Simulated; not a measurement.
# Bands by layer and vacuum level of the (100) face of fcc Al (8-atom slab)

Aim: the bands that angle-resolved photoemission would see on the (100) face of fcc Al (8-atom slab), and the vacuum level.

From the literature, measured:
- Work function, clean Al(100): 4.41 eV (quoted literature experimental value). Quoted in “Microstructure, Corrosion and Mechanical Properties of TiC Particles/Al-5Mg Composite Fillers for Tungsten Arc Welding of 5083 Aluminum Alloy”, 2019, pmc:6766326.
- Band energy, surface-state band bottom at Gamma-bar, energy below Fermi level: 2.76 eV (angle-resolved UPS (He I); sputtered and annealed clean single-crystal surface; Band bottom from a parabolic fit to the photoemission dispersion; Table II credits the experimental values to ref. 10). Quoted in “Theoretical analysis of the electronic structure of the stable and metastable c(2x2) phases of Na on Al(001): Comparison with angle-resolved ultra-violet photoemission spectra”, 1998, arxiv:cond-mat/9808012.

Calculated with an electronic-structure code; DFT, PBEsol, plane-wave PAW, default files, scalar-relativistic.

### Step 1. The starting structure

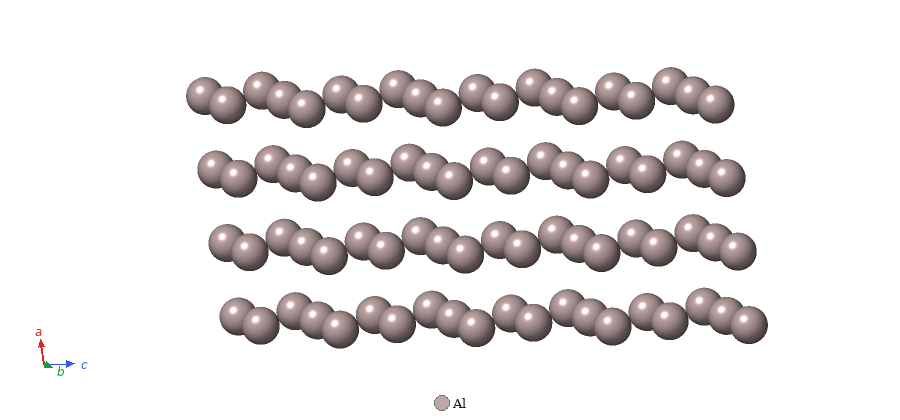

The cell as given, from the side, with the c axis across the page (aluminium light grey). 3×2×1 cells are drawn. Some periodic images of atoms are drawn too.

The cell holds 8 atoms: 8 Al. Its edges and angles: a = 2.864 Å, b = 4.050 Å, c = 30.174 Å, α = 90.0°, β = 90.0°, γ = 135.0°. It derives from Al. How the cell was made: stoichiometric; both faces alike. Regions: L1, 1 atom (1 Al); L2, 1 atom (1 Al); L3, 1 atom (1 Al); mid, 2 atoms (2 Al); rest, 3 atoms (3 Al). Vacuum lies along c.

### Step 2. Relaxation

Levels and vacuum steps follow bond lengths, so the atoms are relaxed first. 2 atoms are held to stand for the bulk.

input.yaml reads:

```yaml
crystal:
  lattice:
    - [2.8635066922, 0.0, 0.0]
    - [-2.8635066922, 2.8635066922, 0.0]
    - [0.0, 0.0, 30.173635]
  atoms:
    - { symbol: Al, position: [1.0, 1.0, 0.734867874] }
    - { symbol: Al, position: [1.0, 0.5, 0.667762767] }
    - { symbol: Al, position: [1.0, 1.0, 0.60065766] }
    - { symbol: Al, position: [1.0, 0.5, 0.533552553] }
    - { symbol: Al, position: [1.0, 1.0, 0.466447447] }
    - { symbol: Al, position: [1.0, 0.5, 0.39934234] }
    - { symbol: Al, position: [1.0, 1.0, 0.332237233] }
    - { symbol: Al, position: [1.0, 0.5, 0.265132126] }
kpoints:
  mp_grid: { grid: [14, 14, 1] }
scf:
  occupations: { method: fermi_dirac, width: 0.05 }
  n_extra_bands: 8
hamiltonian:
  xc: pbesol
  pseudopotentials: { kind: paw }
output:
  forces: true
  write_potential: true
  volumetric_format: []
relax:
  f_tol: 0.03
  max_steps: 45
  constraints: [{ sites: [3, 4] }]
```

Run with:

```
> dft run input.yaml --threads 4 --pin off --max-ram 10240MiB --backend cpu --events-out ev --progress --plain --runs-dir out
```

Numbers of over 12 decimals in the logs are rounded to 6 here.

Log:

```text
scf.n_extra_bands = 8 over 12 filled bands (N_el = 24.0): the run solves 20 bands
Engine: dft, x86_64-unknown-linux-gnu
Pseudopotentials: kind: paw
Pseudopotential: Al, paw, valence charge 3, recommended cutoff 420 eV (normal), Al.paw
Functional definition: PBEsol
  exchange = pbesol_x
  correlation = pbesol_c
Crystal: 8 atoms, lattice volume = 247.414 Å³
Basis set: ecut = 420 eV, 4833 PW (Γ), exchange–correlation on 40×60×432 points (8 copies of the dense FFT grid, shifted against one another)
Bands: 20, of which v1, the nominal top of the filled ones, is band 12 counted from 1 (11 counted from 0)
Symmetry: 16 space group operations
Space group: P4/nmm (ITA 129), of the structure as read, at distance tolerance 6.3e-5 Å
k-points: 36 of 196
Non-local potential: Al, projectors of the file, l = 0: 2, l = 1: 2, l = 2: 1
PAW form: soft (Blöchl's): semilocal exchange-correlation on the pseudo side does not see the compensation charge
PAW frozen core: Al, regenerated for the run's functional, and the local potential with it (the file was generated under x = pbe(κ = 0.804, μ = 0.219515), c = pbe(β = 0.066725))
PAW one-centre angular grid: Al, 110 points (default); XC on 64 Gauss nodes
Initial density: superposition of atomic densities (neutral atoms: chi_scale 0, normalization atom), corrected by the library's trained network
Initial wavefunctions: pseudopotential atomic-orbital guess
Functional: x = pbesol(κ = 0.804, μ = 0.123457), c = pbesol(β = 0.046)
SCF iter   1: F=—  HF=-4195.258522 eV  |F-HF|=—  |Δ(HF+E_count)|=         —  Δρ=1.66e-3  dr2=2.47e-1  ethr=1.77e-3  ⟨swp⟩=9.3  Hψ=5111  notcnv=0  defer=6
preconditioner: auto → LDOS  [metal: Δε(μ)=0.034 eV  Ē_g=6.594 eV  σ=0.050 eV  W_gap=0.17  n_scr=16 (ndim 8)  ℏωp=11.6 eV  f_vac=0.377  D(μ)=3.24/eV (n_scr^D=14)  β→1.0]
SCF iter   2: F=—  HF=-4195.251250 eV  |F-HF|=—  |Δ(HF+E_count)|=   7.27e-3  Δρ=5.75e-4  dr2=1.02e-2  ethr=1.03e-3  ⟨swp⟩=1.2  Hψ=1025  notcnv=0  defer=22
SCF iter   3: F=—  HF=-4195.250884 eV  |F-HF|=—  |Δ(HF+E_count)|=   3.66e-4  Δρ=7.61e-5  dr2=1.04e-4  ethr=4.25e-5  ⟨swp⟩=1.5  Hψ=742  notcnv=0  defer=42
iter 4 did not close the SCF: its close was put off for the readings that it lacked (scf_convergence_deferred on its scf_iter line)
SCF iter   4: F=-4195.250888 eV  HF=-4195.250888 eV  |F-HF|=3.42e-8  |Δ(HF+E_count)|=   3.86e-6  Δρ=2.10e-5  dr2=2.66e-6  ethr=4.32e-7  ⟨swp⟩=2.5  Hψ=1212  notcnv=0  defer=42
iter 5 did not close the SCF: its close was put off for the readings that it lacked (scf_convergence_deferred on its scf_iter line)
SCF iter   5: F=-4195.250890 eV  HF=-4195.250890 eV  |F-HF|=6.49e-8  |Δ(HF+E_count)|=   1.87e-6  Δρ=4.05e-6  dr2=2.06e-7  ethr=1.11e-8  ⟨swp⟩=2.6  Hψ=1216  notcnv=0  defer=41
SCF iter   6: F=-4195.250890 eV  HF=-4195.250890 eV  |F-HF|=8.04e-9  |Δ(HF+E_count)|=   6.17e-8  Δρ=1.40e-6  dr2=1.57e-8  ethr=8.59e-10  ⟨swp⟩=8.4  Hψ=5165  notcnv=0
SCF 1 converged in 6 iterations: F = -4195.250890 eV  dr2 = 1.57e-8
  greatest PAW one-centre occupation: 0.480 electrons in one spin orbital (limit 2), on the Al atom at site 7 (counted from 0), in its partial waves of l = 0
relax step   1: F+E_penalty+E_count = -4195.25088975 eV  Δ(F+E_penalty+E_count) = +0.000e0 eV  max|allowed force component| = 6.153e-2 eV/Å  Δτ_max = 0.0000 Å  (6 SCF iters, dr2 threshold 2.25e-5 eV, accepted)
Initial density: handed on by an earlier stage of this run
Initial wavefunctions: those handed on with the density
iter 1 solved again at ethr=9.90e-4 eV; its pass at ethr=3.10e-3 eV (dr2=2.38e-1 eV) is discarded
SCF iter   1: F=—  HF=-4195.271256 eV  |F-HF|=—  |Δ(HF+E_count)|=         —  Δρ=2.23e-3  dr2=2.35e-1  ethr=9.90e-4  ⟨swp⟩=1.1  Hψ=3618  notcnv=0  defer=35
preconditioner: auto → LDOS  [metal: Δε(μ)=0.011 eV  Ē_g=6.654 eV  σ=0.050 eV  W_gap=0.05  n_scr=16 (ndim 8)  ℏωp=11.6 eV  f_vac=0.383  D(μ)=3.58/eV (n_scr^D=14)  β→1.0]
SCF iter   2: F=—  HF=-4195.260170 eV  |F-HF|=—  |Δ(HF+E_count)|=   1.11e-2  Δρ=4.54e-4  dr2=5.58e-3  ethr=9.78e-4  ⟨swp⟩=1.5  Hψ=750  notcnv=0  defer=35
SCF iter   3: F=—  HF=-4195.258442 eV  |F-HF|=—  |Δ(HF+E_count)|=   1.73e-3  Δρ=1.66e-4  dr2=1.96e-4  ethr=2.33e-5  ⟨swp⟩=2.0  Hψ=1087  notcnv=0  defer=47
SCF iter   4: F=—  HF=-4195.258421 eV  |F-HF|=—  |Δ(HF+E_count)|=   2.06e-5  Δρ=2.63e-5  dr2=3.71e-6  ethr=8.15e-7  ⟨swp⟩=2.4  Hψ=1093  notcnv=0  defer=47
SCF iter   5: F=—  HF=-4195.258380 eV  |F-HF|=—  |Δ(HF+E_count)|=   4.17e-5  Δρ=5.69e-6  dr2=4.28e-7  ethr=4.17e-10  ⟨swp⟩=11.9  Hψ=5500  notcnv=0
SCF iter   6: F=-4195.258380 eV  HF=-4195.258380 eV  |F-HF|=5.49e-9  |Δ(HF+E_count)|=   1.02e-7  Δρ=1.60e-6  dr2=3.01e-8  ethr=4.17e-10  ⟨swp⟩=9.9  Hψ=4512  notcnv=0
SCF 2 converged in 6 iterations: F = -4195.258380 eV  dr2 = 3.01e-8
relax step   2: F+E_penalty+E_count = -4195.25837961 eV  Δ(F+E_penalty+E_count) = -7.490e-3 eV  max|allowed force component| = 2.013e-2 eV/Å  Δτ_max = 0.0910 Å  (6 SCF iters, accepted)
NSCF: frozen V_eff on 36 k-points
the search or the solves at the SCF's close seem to have found levels that the self-consistency loop had missed (the run counts 2). By its estimate they hold under 1e-12 electrons; where the run keeps them, the occupations were computed again with them
SCF converged after 6 iterations
Free energy (F): -4195.258380 eV
Harris-Foulkes:  -4195.258380 eV  (|F-HF|=5.49e-9)
Internal energy: -4195.230280 eV  (E = F + TS)
E sigma→0 (E₀):  -4195.244330 eV
Entropy (-TS):   -0.028100 eV (-3.512 meV/atom)
Fermi energy:    2.202185 eV
--- Per-component energies (eV) ---
  E_band       = -48.568069
  E_kinetic    = 178.343391
  E_local      = -7001.989007  (includes V_loc(G=0)·N_el)
  E_nonlocal   = 83.677220
  E_hartree    = 3474.916956
  E_xc         = -312.454962
  E_vxc        = -229.610897  (∫ρ·V_xc dr)
  E_paw        = -3637.541041  (= ΣΔE_a)
  E_vpaw       = -28.820879  (= ΣTr[D̂ρ^β])
  E_aug_tail   = -0.000020  (compensation charges beyond the density's cutoff)
  E_ewald      = 3019.664071
  E_core_change = 0.153112  (= ΣΔE_core)
  E_smearing   = -0.028100  (= −TS)
  E_closure    = 0.000000  (closes the sum)
  Σ components = -4195.258380   (vs F -4195.258380, Δ=0.00e0)
--- Forces (eV/Å), atoms counted from 1 ---
  atom   1  Al     0.00000000    -0.00000000     0.00876783
  atom   2  Al    -0.00000000     0.00000000     0.00973405
  atom   3  Al    -0.00000000     0.00000000     0.02012583
  atom   4  Al    -0.00000000     0.00000000    -0.20921895
  atom   5  Al     0.00000000     0.00000000     0.20921895
  atom   6  Al    -0.00000000     0.00000000    -0.02012583
  atom   7  Al     0.00000000     0.00000000    -0.00973405
  atom   8  Al     0.00000000    -0.00000000    -0.00876783
  max |Σ_I F_I| component: 1.91e-17 eV/Å
--- Band table (eV; the first three rows and the last of 36) ---
  k-point 0: bands = [... 8 lower, 0.0072, 2.4575, 4.2214, 5.6502, 6.3078, 7.2149, 7.2936, 7.4827, ... 4 higher]
  k-point 1: bands = [... 8 lower, 0.0920, 2.5415, 4.3015, 5.7232, 5.7963, 6.1414, 6.4105, 6.7883, ... 4 higher]
  k-point 2: bands = [... 8 lower, 0.3463, 2.7702, 3.8519, 4.0902, 4.6546, 4.8128, 5.6103, 6.0207, ... 4 higher]
  k-point 35: bands = [... 8 lower, 1.0293, 1.0293, 1.1451, 1.1451, 1.6812, 1.6812, 2.2444, 2.2444, ... 4 higher]
--- Relaxed structure (2 steps of the walk, 2 accepted, 0 SCFs on fresh bases) ---
  F+E_penalty+E_count = -4195.25837961 eV   max|allowed force component| = 2.013e-2 eV/Å
  atoms:
    - { symbol: Al, position: [1.000000, 1.000000, 0.731851] }
    - { symbol: Al, position: [1.000000, 0.500000, 0.664903] }
    - { symbol: Al, position: [1.000000, 1.000000, 0.598751] }
    - { symbol: Al, position: [1.000000, 0.500000, 0.533553] }
    - { symbol: Al, position: [1.000000, 1.000000, 0.466447] }
    - { symbol: Al, position: [1.000000, 0.500000, 0.401249] }
    - { symbol: Al, position: [1.000000, 1.000000, 0.335097] }
    - { symbol: Al, position: [1.000000, 0.500000, 0.268149] }
```

Elapsed: 5 s, on 4 threads of AMD EPYC 7R13 (Zen 3), shared host; peak memory 0.68 GiB.

The steps of the relaxation:

```tsv
step	energy less that of the first step (eV)	largest force component (eV/Å)
1	0.0000	0.0615
2	-0.0075	0.0201
```

Forces are held to the 16 operations that the run works with; a distortion that breaks them can't arise in this run.

The atoms that moved most (Å):

```tsv
atom	dx	dy	dz	length
Al8	0.000	0.000	0.091	0.091
Al1	0.000	0.000	-0.091	0.091
Al7	0.000	0.000	0.086	0.086
Al2	0.000	0.000	-0.086	0.086
Al6	0.000	0.000	0.058	0.058
Al3	0.000	0.000	-0.058	0.058
```

Numbers from this step:

| Item | Value |
| --- | --- |
| free energy | -4195.2584 eV |
| energy at zero smearing | -4195.2443 eV |
| smearing term TS | 0.02810 eV |
| Fermi energy | 2.202 eV |
| symmetry operations | 16 |
| work function, upper face | 4.337 eV |
| work function, lower face | 4.337 eV |

The relaxation ends 0.9 meV an atom lower, with a largest force component of 0.020 eV/Å on the free atoms.

### Step 3. Layer-resolved bands, DOS and potential

This is the main run. States are solved along the surface zone's path and weighed by where they lie along the normal, since photoemission sees the top layers.

input.yaml reads:

```yaml
crystal:
  lattice:
    - [2.8635066922, 0.0, 0.0]
    - [-2.8635066922, 2.8635066922, 0.0]
    - [0.0, 0.0, 30.173635]
  atoms:
    - { symbol: Al, position: [1.0, 1.0, 0.731851389] }
    - { symbol: Al, position: [1.0, 0.5, 0.6649026513] }
    - { symbol: Al, position: [1.0, 1.0, 0.5987508368] }
    - { symbol: Al, position: [1.0, 0.5, 0.533552553] }
    - { symbol: Al, position: [1.0, 1.0, 0.466447447] }
    - { symbol: Al, position: [1.0, 0.5, 0.4012491632] }
    - { symbol: Al, position: [1.0, 1.0, 0.3350973487] }
    - { symbol: Al, position: [1.0, 0.5, 0.268148611] }
kpoints:
  mp_grid: { grid: [18, 18, 1] }
scf:
  occupations: { method: fermi_dirac, width: 0.05 }
  n_extra_bands: 9
hamiltonian:
  xc: pbesol
  pseudopotentials: { kind: paw }
output:
  forces: true
  write_potential: true
  volumetric_format: []
  efg: { contact_densities: true }
  dos:
    projected: true
    de: 0.05
    e_range: [-30, 12]
    method: { smearing: { sigma: 0.15, scheme: gaussian } }
  eigenstates:
    kpoints:
      - [0.5, 0.0, 0.0]
      - [0.45833333, 0.0, 0.0]
      - [0.41666667, 0.0, 0.0]
      - [0.375, 0.0, 0.0]
      - [0.33333333, 0.0, 0.0]
      - [0.29166667, 0.0, 0.0]
      # [... 29 more points ...]
      - [0.05555556, 0.05555556, 0.0]
      - [0.02777778, 0.02777778, 0.0]
    e_range: [-8.0, 4.0]
    unfold:
      supercell_matrix: [[1, 0, 0], [0, 1, 0], [0, 0, 1]]
      layers:
        axis: 3
        edges: [0.135582, 0.368173, 0.399975, 0.600025, 0.631826, 0.864417]
```

Log:

```text
[...]
Crystal: 8 atoms, lattice volume = 247.414 Å³
Basis set: ecut = 420 eV, 4833 PW (Γ), exchange–correlation on 40×60×432 points (8 copies of the dense FFT grid, shifted against one another)
Bands: 21, of which v1, the nominal top of the filled ones, is band 12 counted from 1 (11 counted from 0)
Symmetry: 16 space group operations
[...]
k-points: 55 of 324
[...]
SCF iter   1: F=—  HF=-4195.255370 eV  |F-HF|=—  |Δ(HF+E_count)|=         —  Δρ=1.54e-3  dr2=1.60e-1  ethr=1.77e-3  ⟨swp⟩=9.2  Hψ=8086  notcnv=0  defer=15
[...]
SCF iter   6: F=-4195.249104 eV  HF=-4195.249104 eV  |F-HF|=5.04e-9  |Δ(HF+E_count)|=   2.38e-7  Δρ=1.34e-6  dr2=1.25e-8  ethr=4.17e-10  ⟨swp⟩=19.8  Hψ=10680  notcnv=0
SCF 1 converged in 6 iterations: F = -4195.249104 eV  dr2 = 1.25e-8
[...]
NSCF: frozen V_eff on 37 k-points
SCF converged after 6 iterations
Free energy (F): -4195.249104 eV
[...]
Internal energy: -4195.218988 eV  (E = F + TS)
E sigma→0 (E₀):  -4195.234046 eV
Entropy (-TS):   -0.030116 eV (-3.764 meV/atom)
Fermi energy:    2.230072 eV
[...]
--- Forces (eV/Å), atoms counted from 1 ---
  atom   1  Al    -0.00000000     0.00000000    -0.03178942
  atom   2  Al     0.00000000     0.00000000     0.00991056
  atom   3  Al     0.00000000     0.00000000     0.04605434
  atom   4  Al    -0.00000000     0.00000000    -0.20575144
  atom   5  Al     0.00000000     0.00000000     0.20575144
  atom   6  Al    -0.00000000     0.00000000    -0.04605434
  atom   7  Al     0.00000000     0.00000000    -0.00991056
  atom   8  Al     0.00000000     0.00000000     0.03178942
  max |Σ_I F_I| component: 2.78e-17 eV/Å
--- PAW observables at the nuclei: V_zz in 10²¹ V/m², potentials from the cell's mean, atoms counted from 1 ---
  atom   1  Al V_zz =    +1.160264   η = 0.0000   by run symmetry: allowed
            electrostatic potential = -1222.872313 V   contact ρ = 10048.307330 e/Å³
  atom   2  Al V_zz =    -0.142621   η = 0.0000   by run symmetry: allowed
            electrostatic potential = -1222.938462 V   contact ρ = 10045.215414 e/Å³
  atom   3  Al V_zz =    +0.027827   η = 0.0000   by run symmetry: allowed
            electrostatic potential = -1222.994223 V   contact ρ = 10045.344346 e/Å³
  atom   4  Al V_zz =    -0.109595   η = 0.0000   by run symmetry: allowed
            electrostatic potential = -1222.979856 V   contact ρ = 10045.191556 e/Å³
  atom   5  Al V_zz =    -0.109595   η = 0.0000   by run symmetry: allowed
            electrostatic potential = -1222.979856 V   contact ρ = 10045.191556 e/Å³
  atom   6  Al V_zz =    +0.027827   η = 0.0000   by run symmetry: allowed
            electrostatic potential = -1222.994223 V   contact ρ = 10045.344346 e/Å³
  atom   7  Al V_zz =    -0.142621   η = 0.0000   by run symmetry: allowed
            electrostatic potential = -1222.938462 V   contact ρ = 10045.215414 e/Å³
  atom   8  Al V_zz =    +1.160264   η = 0.0000   by run symmetry: allowed
            electrostatic potential = -1222.872313 V   contact ρ = 10048.307330 e/Å³
--- Band table (eV; the first three rows and the last of 55) ---
  k-point 0: bands = [... 8 lower, 0.0099, 2.4603, 4.2233, 5.6480, 6.3041, 7.2125, 7.2915, 7.4875, ... 5 higher]
  k-point 1: bands = [... 8 lower, 0.0612, 2.5113, 4.2725, 5.6987, 6.2203, 6.3518, 6.5990, 7.1775, ... 5 higher]
  k-point 2: bands = [... 8 lower, 0.2151, 2.6597, 4.3922, 4.7043, 5.1020, 5.6479, 5.9209, 6.4773, ... 5 higher]
  k-point 54: bands = [... 8 lower, 1.0403, 1.0403, 1.1507, 1.1507, 1.6877, 1.6877, 2.2498, 2.2498, ... 5 higher]
```

Elapsed: 9.5 s, on 4 threads; peak memory 0.74 GiB.

Numbers from this step:

| Quantity | Value |
| --- | --- |
| free energy | -4195.2491 eV |
| energy at zero smearing | -4195.2340 eV |
| smearing term TS | 0.03012 eV |
| Fermi energy | 2.230 eV |
| zero of energy | Fermi level |
| share of occupied states in no projected shell | 0.0147 of the occupied states in the window |
| DOS at the Fermi level | 3.634 states/eV/cell |
| work function, upper face | 4.302 eV |
| work function, lower face | 4.302 eV |

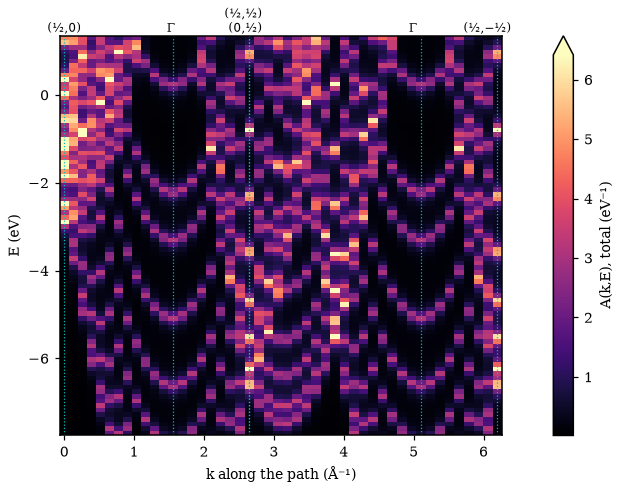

A(k,E), total over k along the path and E. Zero: Fermi level.

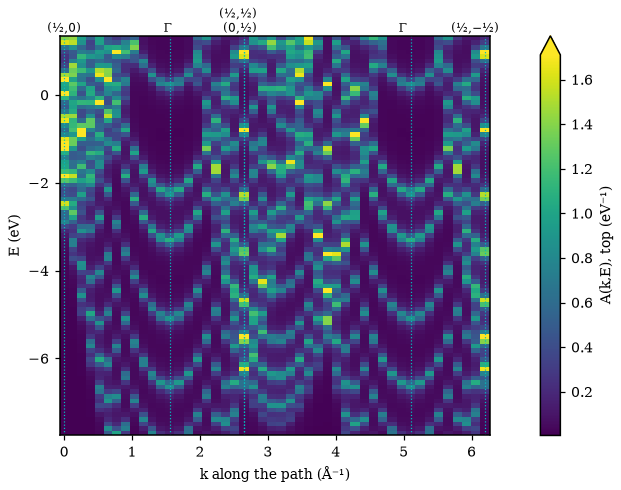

A(k,E), top over k along the path and E. Zero: Fermi level.

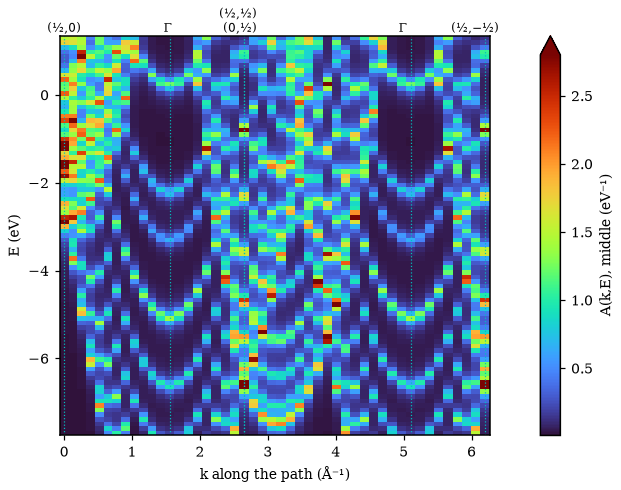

A(k,E), middle over k along the path and E. Zero: Fermi level.

Peaks of A(k,E) at the labelled points: for each region the eleven nearest the zero at most, each over 6 % of that point's highest, and the highest may be left out; weight and spread sum the levels within three half widths or 0.3 eV, so near peaks share levels. Peaks of the spectral function, the first 40 of 114 rows:

```tsv
point	weight on	E (eV)	A (1/eV)	weight near the peak	rms spread of levels (eV)
(½,0)	total	-2.88	6.95	2	0
(½,0)	total	-2.5	7.099	2	0
(½,0)	total	-1.86	7.577	4	0.139
(½,0)	total	-1.58	7.957	4	0.139
(½,0)	total	-1.14	10.51	4	0.055
(½,0)	total	-0.54	7.135	2	0
(½,0)	total	0.02	7.203	2	0
(½,0)	total	0.38	7.059	2	0
(½,0)	total	1.24	6.525	2	0
(½,0)	top	-2.88	0.772	0.195	0
(½,0)	top	-2.5	1.759	0.515	0
(½,0)	top	-1.86	2.224	0.839	0.119
(½,0)	top	-1.58	1.094	0.839	0.119
(½,0)	top	-1.12	2.717	1.051	0.055
(½,0)	top	-0.54	1.943	0.55	0
(½,0)	top	0.02	1.801	0.49	0
(½,0)	top	0.38	2.179	0.63	0
(½,0)	top	1.24	1.891	0.581	0
(½,0)	middle	-2.88	4.377	1.32	0
(½,0)	middle	-2.5	2.113	0.537	0
(½,0)	middle	-1.84	2.713	1.957	0.131
(½,0)	middle	-1.58	4.704	1.957	0.131
(½,0)	middle	-1.1	3.808	1.353	0.054
(½,0)	middle	-0.54	2.764	0.78	0
(½,0)	middle	0.02	2.297	0.627	0
(½,0)	middle	0.38	2.385	0.677	0
(½,0)	middle	1.24	2.028	0.619	0
Γ	total	-6.62	3.207	1	0
Γ	total	-5.08	3.216	1	0
Γ	total	-3.32	3.203	1	0
Γ	total	-2.22	3.224	1	0
Γ	total	0.24	3.177	1	0
Γ	top	-6.62	0.915	0.285	0
Γ	top	-5.08	0.874	0.272	0
Γ	top	-3.32	1.066	0.333	0
Γ	top	-2.22	1.029	0.319	0
Γ	top	0.24	0.87	0.273	0
Γ	middle	-6.62	0.99	0.308	0
Γ	middle	-5.08	1.384	0.432	0
Γ	middle	-3.32	0.643	0.199	0
```

(Part 1 of 2 ends here.)

[Logs are printed without paths, hosts, clocks, repeated set-up lines and the standing remarks that a program may print on its own settings, such as how far it seeks lower states.]

[Hosts, paths, dates, database ids (printed as entryN), source tags and the programs' standing remarks are cut or masked in the printed files.]

[Maps of the electrostatic potential energy from the program leave out the sawtooth potential of an applied field or a dipole correction, so their vacuum need not be flat; work functions include it.]
